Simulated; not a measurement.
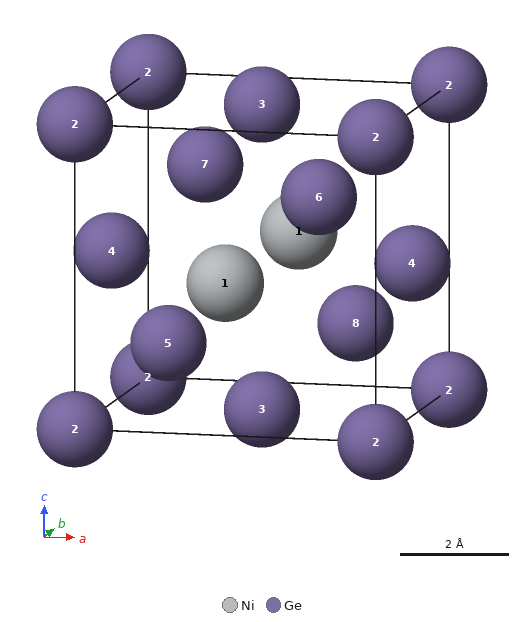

Fig. 1: The starting structure (spheres-only view of the cell of the calculation, seen slightly off an axis; atoms are numbered from 1 in the order of the input).

**Run report: NiGe₇, geometry relaxation (part 1 of 2)**

System: NiGe₇ (defect cell, 8 atoms in the cell).
Method: DFT PBE, scalar-relativistic, plane waves, PAW, spin-polarised.

The structure derives from an entry of the Crystallography Open Database. Figures and captions count atoms from 1; the log counts them from 0 in places.

**Input**
```yaml
crystal:
  lattice:
    - [0.0, -5.7610728662, 0.0]
    - [0.0, 0.0, -5.7610728662]
    - [5.7610728662, 0.0, 0.0]
  atoms:
    - { symbol: Ni, position: [0.5, 0.0, 0.5], spin: 2.0 }
    - { symbol: Ge, position: [0.0, 0.0, 0.0] }
    - { symbol: Ge, position: [0.5, 0.5, 0.0] }
    - { symbol: Ge, position: [1.0, 0.5, 0.5] }
    - { symbol: Ge, position: [0.25, 0.25, 0.25] }
    - { symbol: Ge, position: [0.75, 0.25, 0.75] }
    - { symbol: Ge, position: [0.25, 0.75, 0.75] }
    - { symbol: Ge, position: [0.75, 0.75, 0.25] }
basis:
  ecutwfc: 420
  xc_grid: 2
kpoints:
  mp_grid: { grid: [5, 5, 5], shift: [0.0, 0.0, 0.0] }
hamiltonian:
  xc: pbe
scf:
  occupations: { method: gaussian, width: 0.1 }
output:
  forces: true
  stress: false
  eigenvalues: true
  populations: true
magnetization:
  spin_polarized: true
relax:
  adjacent_minimum: "off"
  f_tol: 0.025
  max_steps: 45
```

Launch command:
```bash
dft run input.yaml --threads 2 --pin off --max-ram 5120MiB --backend cpu --events-out ev --progress --plain --runs-dir out
```

**Log**
```
Engine: dft, x86_64-unknown-linux-gnu
Pseudopotentials: kind: paw
Pseudopotential: Ni, paw, valence charge 18, recommended cutoff 420 eV (normal), Ni.paw
Pseudopotential: Ge, paw, valence charge 14, recommended cutoff 420 eV (normal), Ge.paw
Functional definition: PBE
  parameter kappa = 0.804
  parameter beta = 0.06672455060314922
  exchange = pbe_x(kappa = kappa, mu = beta*pi^2/3)
  correlation = pbe_c(beta = beta)
Crystal: 8 atoms, lattice volume = 191.210 Å³
Basis set: ecut = 420 eV, 3743 PW (Γ), exchange–correlation on 80×80×80 points (8 copies of the dense FFT grid, shifted against one another)
Bands: 71, of which v1, the nominal top of the filled ones, is band 58 counted from 1 (57 counted from 0)
Symmetry: 24 space group operations
Space group: P-43m (ITA 215), of the structure as read, at distance tolerance 5.8e-5 Å
Magnetic group: BNS 215.70 (UNI 1572), of the structure as read, at distance tolerance 5.8e-5 Å
k-points: 10 of 125 (time reversal used)
Non-local potential: Ni, projectors of the file, l = 0: 3, l = 1: 2, l = 2: 3, l = 3: 1
Non-local potential: Ge, projectors of the file, l = 0: 2, l = 1: 2, l = 2: 3, l = 3: 1
PAW form: soft (Blöchl's): semilocal exchange-correlation on the pseudo side does not see the compensation charge
PAW one-centre angular grid: Ni, 590 points (default); XC on 64 Gauss nodes
PAW one-centre angular grid: Ge, 590 points (default); XC on 64 Gauss nodes
Initial density: superposition of atomic densities (chi_scale 0.1, normalization cell)
Starting moments: Σ|m| = 2 μB on 1 of 8 sites
Initial wavefunctions: pseudopotential atomic-orbital guess
Functional: x = pbe(κ = 0.804, μ = 0.2195149727645171), c = pbe(β = 0.06672455060314922)
iter 1 solved again at ethr=1.32e-3 eV; its pass at ethr=3.10e-3 eV (dr2=1.53e0 eV) is discarded
SCF iter   1: F=—  HF=-35901.354249 eV  |F-HF|=—  |Δ(HF+E_count)|=         —  Δρ=3.36e-2 (↑2.03e-2 ↓3.36e-2)  dr2=1.55e0  dr2_m=8.92e-1  M=1.118 μB ∫|m|=1.445 μB  β_m=0.30  ethr=1.32e-3  ⟨swp⟩=1.5  Hψ=6378  notcnv=0
Mixer restart at iter 1: flushing history
preconditioner: auto → Kerker (q_TF=auto, 2.510 Å⁻¹)  [metal: Δε(μ)=0.095 eV  Ē_g=20.701 eV  σ=0.100 eV  W_gap=0.50  n_scr=56 (ndim 8)  ℏωp=27.9 eV  f_vac=0.003  D(μ)=4.73/eV (n_scr^D=26)]
spin=Collinear: Kerker preconditioning applied to the charge; magnetization (m = ρ↑ − ρ↓) channel mixes plain (no charge-response kernel on spin).
SCF iter   2: F=—  HF=-35901.995694 eV  |F-HF|=—  |Δ(HF+E_count)|=   6.41e-1  Δρ=2.96e-2 (↑1.82e-2 ↓2.96e-2)  dr2=1.18e0  dr2_m=7.65e-1  M=0.932 μB ∫|m|=1.333 μB  β_m=0.39  ethr=1.32e-3  ⟨swp⟩=2.0  Hψ=1776  notcnv=0
SCF iter   3: F=—  HF=-35903.192195 eV  |F-HF|=—  |Δ(HF+E_count)|=    1.20e0  Δρ=1.87e-2 (↑1.17e-2 ↓1.87e-2)  dr2=4.81e-1  dr2_m=3.72e-1  M=0.308 μB ∫|m|=0.927 μB  β_m=0.74  ethr=1.02e-3  ⟨swp⟩=3.0  Hψ=2038  notcnv=0  defer=127
SCF iter   4: F=—  HF=-35903.282530 eV  |F-HF|=—  |Δ(HF+E_count)|=   9.03e-2  Δρ=1.75e-2 (↑1.75e-2 ↓1.49e-2)  dr2=1.30e0  dr2_m=7.09e-3  M=-0.049 μB ∫|m|=0.191 μB  β_m=0.66  ethr=4.14e-4  ⟨swp⟩=3.0  Hψ=3067  notcnv=0  defer=129
SCF iter   5: F=—  HF=-35903.393558 eV  |F-HF|=—  |Δ(HF+E_count)|=   1.11e-1  Δρ=3.36e-3 (↑1.97e-3 ↓3.36e-3)  dr2=1.63e-2  dr2_m=8.64e-3  M=-0.019 μB ∫|m|=0.212 μB  β_m=0.69  ethr=4.14e-4  ⟨swp⟩=2.1  Hψ=2940  notcnv=0  defer=128
SCF iter   6: F=—  HF=-35903.410478 eV  |F-HF|=—  |Δ(HF+E_count)|=         —  Δρ=8.25e-3 (↑8.25e-3 ↓4.93e-3)  dr2=2.53e-1  dr2_m=5.29e-3  M=-0.017 μB ∫|m|=0.106 μB  β_m=0.69  ethr=1.40e-5  ⟨swp⟩=2.0  Hψ=2906  notcnv=0  defer=131
Mixer restart at iter 6: flushing history
SCF iter   7: F=—  HF=-35903.514231 eV  |F-HF|=—  |Δ(HF+E_count)|=   1.04e-1  Δρ=1.09e-2 (↑8.33e-3 ↓1.09e-2)  dr2=4.02e-1  dr2_m=3.08e-3  M=-0.012 μB ∫|m|=0.061 μB  β_m=0.37  ethr=1.40e-5  ⟨swp⟩=3.9  Hψ=3016  notcnv=0  defer=132
SCF iter   8: F=—  HF=-35903.429413 eV  |F-HF|=—  |Δ(HF+E_count)|=   8.48e-2  Δρ=3.04e-3 (↑1.05e-3 ↓3.04e-3)  dr2=1.14e-2  dr2_m=2.42e-3  M=-0.010 μB ∫|m|=0.062 μB  β_m=0.75  ethr=1.40e-5  ⟨swp⟩=2.0  Hψ=2913  notcnv=0  defer=131
SCF iter   9: F=—  HF=-35903.423507 eV  |F-HF|=—  |Δ(HF+E_count)|=   5.91e-3  Δρ=1.37e-3 (↑6.83e-4 ↓1.37e-3)  dr2=4.66e-3  dr2_m=2.21e-4  M=-0.001 μB ∫|m|=0.016 μB  β_m=0.82  ethr=9.82e-6  ⟨swp⟩=2.0  Hψ=2634  notcnv=0  defer=135
SCF iter  10: F=—  HF=-35903.423757 eV  |F-HF|=—  |Δ(HF+E_count)|=   2.50e-4  Δρ=7.88e-4 (↑4.40e-4 ↓7.88e-4)  dr2=2.09e-3  dr2_m=5.52e-5  M=-0.000 μB ∫|m|=0.006 μB  β_m=0.78  ethr=4.02e-6  ⟨swp⟩=2.0  Hψ=2482  notcnv=0  defer=135
SCF iter  11: F=—  HF=-35903.423614 eV  |F-HF|=—  |Δ(HF+E_count)|=   1.44e-4  Δρ=7.14e-5 (↑6.91e-5 ↓7.14e-5)  dr2=3.72e-5  dr2_m=5.37e-6  M=-0.000 μB ∫|m|=0.002 μB  β_m=0.89  ethr=1.80e-6  ⟨swp⟩=2.4  Hψ=2558  notcnv=0  defer=135
SCF iter  12: F=—  HF=-35903.423629 eV  |F-HF|=—  |Δ(HF+E_count)|=   1.50e-5  Δρ=2.57e-5 (↑2.57e-5 ↓1.58e-5)  dr2=2.88e-6  dr2_m=7.46e-8  M=0.000 μB ∫|m|=0.000 μB  β_m=0.94  ethr=3.21e-8  ⟨swp⟩=2.0  Hψ=2094  notcnv=0  defer=135
SCF iter  13: F=-35903.423617 eV  HF=-35903.423630 eV  |F-HF|=1.34e-5  |Δ(HF+E_count)|=   1.28e-6  Δρ=4.66e-5 (↑4.66e-5 ↓4.28e-5)  dr2=1.49e-5  dr2_m=8.99e-9  M=0.000 μB ∫|m|=0.000 μB  ethr=2.48e-9  ⟨swp⟩=7.5  Hψ=5810  notcnv=0
WARN: the starting moments were not kept: the SCF closed with an absolute magnetisation of 2.5e-4 μB, where they sum to 2 μB in size (1 site). That is at most 0.1 of that sum. Measured as dr2_m measures the in/out step, that magnetisation stands 3.6e-8 eV from none, at or under the dr2_threshold of 1.6e-5 eV: it is no larger than a step whose dr2_m would equal this threshold. The system may hold no moment; this SCF shows only that its start led to no more than that. To try another start: raise the starting moments (crystal.atoms[].spin, magnetization.per_species, magnetization.initial_magnetization, or on a non-collinear deck that types none of these the spinor_matrix: blocks that start its atoms; where the total moment is fixed, keep their sum and leave initial_magnetization as it is; typed ones take the place of any that the run laid by itself, positive ones on a crystal's lanthanoids without a Hubbard term where scf.initial_density.shell_occupations: [] is typed) or, if the notice of its spin-set hold's release reads "site moments contracting" or "site moments show no strong build", lengthen the hold (scf.mixing.spin_hold: { on: { confirm: 4 } }). Each may lead to a state that holds a moment. A second SCF, from the converged charge density, with the starting moments and any scf.initial_density.shell_occupations laid on it anew, would have followed, and was not run: the deck does not ask for one (magnetization.retry_lost_moments is false, the default). To let it run, set magnetization.retry_lost_moments: true and run the deck again, where that key's refused combinations let it; where memory then withholds it, that run's warning says so.
SCF 1 converged in 13 iterations: F = -35903.423617 eV  dr2 = 1.49e-5
  greatest PAW one-centre occupation: 1.001 electrons in one spin orbital (limit 2), on the Ni atom at site 0 (counted from 0), in its partial waves of l = 1
relax step   1: F+E_penalty+E_count = -35903.42361683 eV  Δ(F+E_penalty+E_count) = +0.000e0 eV  max|allowed force component| = 5.342e-1 eV/Å  Δτ_max = 0.0000 Å  (13 SCF iters, dr2 threshold 1.56e-5 eV, accepted)
Initial density: handed on by an earlier stage of this run
Starting moments: Σ|m| = 2 μB on 1 of 8 sites; this step starts from the density that it was given
Initial wavefunctions: those handed on with the density
iter 1 solved again at ethr=4.45e-5 eV; its pass at ethr=3.10e-3 eV (dr2=5.16e-2 eV) is discarded
SCF iter   1: F=—  HF=-35903.638105 eV  |F-HF|=—  |Δ(HF+E_count)|=         —  Δρ=3.72e-3 (↑3.72e-3 ↓3.72e-3)  dr2=5.35e-2  dr2_m=1.91e-8  M=0.000 μB ∫|m|=0.000 μB  β_m=0.30  ethr=4.45e-5  ⟨swp⟩=1.4  Hψ=4368  notcnv=0  defer=126
preconditioner: auto → Resta (q_TF=auto, 2.510 Å⁻¹)  ε∞=2.8  [insulator: Δε(μ)=0.347 eV  Ē_g=20.807 eV  σ=0.100 eV  W_gap=0.68  n_scr=56 (ndim 8)  ℏωp=27.9 eV  f_vac=0.077  D(μ)=2.56/eV (n_scr^D=18)  ε∞_Penn≈2.8]
spin=Collinear: Resta preconditioning applied to the charge; magnetization (m = ρ↑ − ρ↓) channel mixes plain (no charge-response kernel on spin).
SCF iter   2: F=—  HF=-35903.624550 eV  |F-HF|=—  |Δ(HF+E_count)|=   1.36e-2  Δρ=1.68e-3 (↑1.68e-3 ↓1.68e-3)  dr2=8.83e-3  dr2_m=1.46e-8  M=0.000 μB ∫|m|=0.000 μB  β_m=0.33  ethr=4.45e-5  ⟨swp⟩=2.0  Hψ=2666  notcnv=0  defer=126
SCF iter   3: F=—  HF=-35903.625129 eV  |F-HF|=—  |Δ(HF+E_count)|=   5.79e-4  Δρ=1.18e-3 (↑1.18e-3 ↓1.18e-3)  dr2=4.48e-3  dr2_m=1.05e-8  M=0.000 μB ∫|m|=0.000 μB  β_m=0.63  ethr=7.61e-6  ⟨swp⟩=2.0  Hψ=1578  notcnv=0  defer=126
SCF iter   4: F=—  HF=-35903.626559 eV  |F-HF|=—  |Δ(HF+E_count)|=   1.43e-3  Δρ=3.26e-4 (↑3.26e-4 ↓3.24e-4)  dr2=7.32e-4  dr2_m=1.01e-9  M=-0.000 μB ∫|m|=0.000 μB  β_m=0.81  ethr=3.86e-6  ⟨swp⟩=2.2  Hψ=1682  notcnv=0  defer=126
SCF iter   5: F=—  HF=-35903.627145 eV  |F-HF|=—  |Δ(HF+E_count)|=   5.87e-4  Δρ=2.03e-4 (↑2.03e-4 ↓2.02e-4)  dr2=2.54e-4  dr2_m=7.15e-10  M=-0.000 μB ∫|m|=0.000 μB  β_m=0.77  ethr=6.31e-7  ⟨swp⟩=2.0  Hψ=1702  notcnv=0  defer=126
SCF iter   6: F=—  HF=-35903.627232 eV  |F-HF|=—  |Δ(HF+E_count)|=   8.70e-5  Δρ=5.49e-5 (↑5.49e-5 ↓5.43e-5)  dr2=2.48e-5  dr2_m=1.63e-10  M=-0.000 μB ∫|m|=0.000 μB  β_m=0.72  ethr=2.19e-7  ⟨swp⟩=2.0  Hψ=2556  notcnv=0  defer=126
SCF iter   7: F=—  HF=-35903.627257 eV  |F-HF|=—  |Δ(HF+E_count)|=   2.45e-5  Δρ=1.07e-5 (↑1.07e-5 ↓1.06e-5)  dr2=1.31e-6  dr2_m=1.47e-11  M=-0.000 μB ∫|m|=0.000 μB  β_m=0.86  ethr=2.14e-8  ⟨swp⟩=2.0  Hψ=2600  notcnv=0  defer=126
SCF iter   8: F=—  HF=-35903.627266 eV  |F-HF|=—  |Δ(HF+E_count)|=   8.62e-6  Δρ=6.04e-5 (↑6.04e-5 ↓6.04e-5)  dr2=2.62e-5  dr2_m=5.06e-15  M=-0.000 μB ∫|m|=0.000 μB  β_m=0.88  ethr=1.13e-9  ⟨swp⟩=2.0  Hψ=2576  notcnv=0  defer=126
SCF iter   9: F=-35903.627263 eV  HF=-35903.627264 eV  |F-HF|=6.42e-7  |Δ(HF+E_count)|=   1.58e-6  Δρ=9.95e-6 (↑9.93e-6 ↓9.95e-6)  dr2=6.92e-7  dr2_m=1.73e-13  M=0.000 μB ∫|m|=0.000 μB  ethr=1.13e-9  ⟨swp⟩=7.0  Hψ=4317  notcnv=0
the starting moments were not kept: the SCF closed with an absolute magnetisation of 6.0e-7 μB, where they sum to 2 μB in size (1 site). That is at most 0.1 of that sum. Measured as dr2_m measures the in/out step, that magnetisation stands 2.9e-13 eV from none, at or under the dr2_threshold of 1.8e-5 eV: it is no larger than a step whose dr2_m would equal this threshold.
SCF 2 converged in 9 iterations: F = -35903.627263 eV  dr2 = 6.92e-7
relax step   2: F+E_penalty+E_count = -35903.62726338 eV  Δ(F+E_penalty+E_count) = -2.036e-1 eV  max|allowed force component| = 7.951e-2 eV/Å  Δτ_max = 0.0953 Å  (9 SCF iters, dr2 threshold 1.78e-5 eV, accepted)
SCF iter   1: F=—  HF=-35903.632043 eV  |F-HF|=—  |Δ(HF+E_count)|=         —  Δρ=6.14e-4 (↑6.14e-4 ↓6.14e-4)  dr2=1.54e-3  dr2_m=2.56e-13  M=0.000 μB ∫|m|=0.000 μB  β_m=0.65  ethr=1.13e-5  ⟨swp⟩=2.0  Hψ=2314  notcnv=0  defer=126
preconditioner: auto → Resta (q_TF=auto, 2.510 Å⁻¹)  ε∞=2.8  [insulator: Δε(μ)=0.359 eV  Ē_g=20.807 eV  σ=0.100 eV  W_gap=0.69  n_scr=56 (ndim 8)  ℏωp=27.9 eV  f_vac=0.072  D(μ)=2.61/eV (n_scr^D=18)  ε∞_Penn≈2.8]
spin=Collinear: Resta preconditioning applied to the charge; magnetization (m = ρ↑ − ρ↓) channel mixes plain (no charge-response kernel on spin).
SCF iter   2: F=—  HF=-35903.631941 eV  |F-HF|=—  |Δ(HF+E_count)|=   1.01e-4  Δρ=5.85e-4 (↑5.85e-4 ↓5.85e-4)  dr2=1.59e-3  dr2_m=1.89e-12  M=-0.000 μB ∫|m|=0.000 μB  β_m=0.34  ethr=1.32e-6  ⟨swp⟩=2.0  Hψ=2796  notcnv=0  defer=126
SCF iter   3: F=—  HF=-35903.631667 eV  |F-HF|=—  |Δ(HF+E_count)|=   2.74e-4  Δρ=1.86e-4 (↑1.86e-4 ↓1.86e-4)  dr2=1.26e-4  dr2_m=1.40e-13  M=0.000 μB ∫|m|=0.000 μB  β_m=0.49  ethr=1.32e-6  ⟨swp⟩=2.0  Hψ=2576  notcnv=0  defer=126
SCF iter   4: F=—  HF=-35903.631698 eV  |F-HF|=—  |Δ(HF+E_count)|=   3.09e-5  Δρ=5.98e-5 (↑5.98e-5 ↓5.98e-5)  dr2=2.43e-5  dr2_m=1.89e-13  M=-0.000 μB ∫|m|=0.000 μB  β_m=0.70  ethr=1.08e-7  ⟨swp⟩=1.8  Hψ=1574  notcnv=0  defer=126
SCF iter   5: F=—  HF=-35903.631725 eV  |F-HF|=—  |Δ(HF+E_count)|=   2.71e-5  Δρ=4.01e-5 (↑4.01e-5 ↓4.01e-5)  dr2=1.07e-5  dr2_m=2.40e-14  M=0.000 μB ∫|m|=0.000 μB  β_m=0.74  ethr=2.10e-8  ⟨swp⟩=2.0  Hψ=1714  notcnv=0  defer=126
SCF iter   6: F=—  HF=-35903.631732 eV  |F-HF|=—  |Δ(HF+E_count)|=   6.46e-6  Δρ=1.31e-5 (↑1.31e-5 ↓1.31e-5)  dr2=1.36e-6  dr2_m=2.80e-14  M=-0.000 μB ∫|m|=0.000 μB  β_m=0.69  ethr=9.25e-9  ⟨swp⟩=2.4  Hψ=2528  notcnv=0  defer=126
SCF iter   7: F=—  HF=-35903.631733 eV  |F-HF|=—  |Δ(HF+E_count)|=   8.39e-7  Δρ=3.35e-6 (↑3.35e-6 ↓3.35e-6)  dr2=1.17e-7  dr2_m=9.89e-15  M=0.000 μB ∫|m|=0.000 μB  β_m=0.84  ethr=1.17e-9  ⟨swp⟩=2.7  Hψ=2476  notcnv=0  defer=126
SCF iter   8: F=—  HF=-35903.631733 eV  |F-HF|=—  |Δ(HF+E_count)|=   3.23e-7  Δρ=1.03e-6 (↑1.03e-6 ↓1.03e-6)  dr2=1.04e-8  dr2_m=2.04e-15  M=0.000 μB ∫|m|=0.000 μB  β_m=0.80  ethr=1.01e-10  ⟨swp⟩=2.0  Hψ=2576  notcnv=0  defer=126
SCF iter   9: F=-35903.631733 eV  HF=-35903.631733 eV  |F-HF|=9.19e-8  |Δ(HF+E_count)|=   2.86e-8  Δρ=3.72e-6 (↑3.72e-6 ↓3.72e-6)  dr2=9.94e-8  dr2_m=4.55e-16  M=0.000 μB ∫|m|=0.000 μB  ethr=8.96e-12  ⟨swp⟩=6.4  Hψ=5153  notcnv=0
the starting moments were not kept: the SCF closed with an absolute magnetisation of 5.5e-8 μB, where they sum to 2 μB in size (1 site). That is at most 0.1 of that sum. Measured as dr2_m measures the in/out step, that magnetisation stands 8.1e-17 eV from none, at or under the dr2_threshold of 1.0e-7 eV: it is no larger than a step whose dr2_m would equal this threshold.
SCF 3 converged in 9 iterations: F = -35903.631733 eV  dr2 = 9.94e-8
relax step   3: F+E_penalty+E_count = -35903.63173293 eV  Δ(F+E_penalty+E_count) = -4.470e-3 eV  max|allowed force component| = 6.999e-3 eV/Å  Δτ_max = 0.0149 Å  (9 SCF iters, accepted)
```

The PBE relaxation behind this (8 atoms in its input) took 54 s of wall time on 2 threads of Intel Xeon Platinum 8259CL (Skylake/Cascade Lake), with a peak memory of 0.68 GiB. The host was shared with other jobs. The program was a development build.
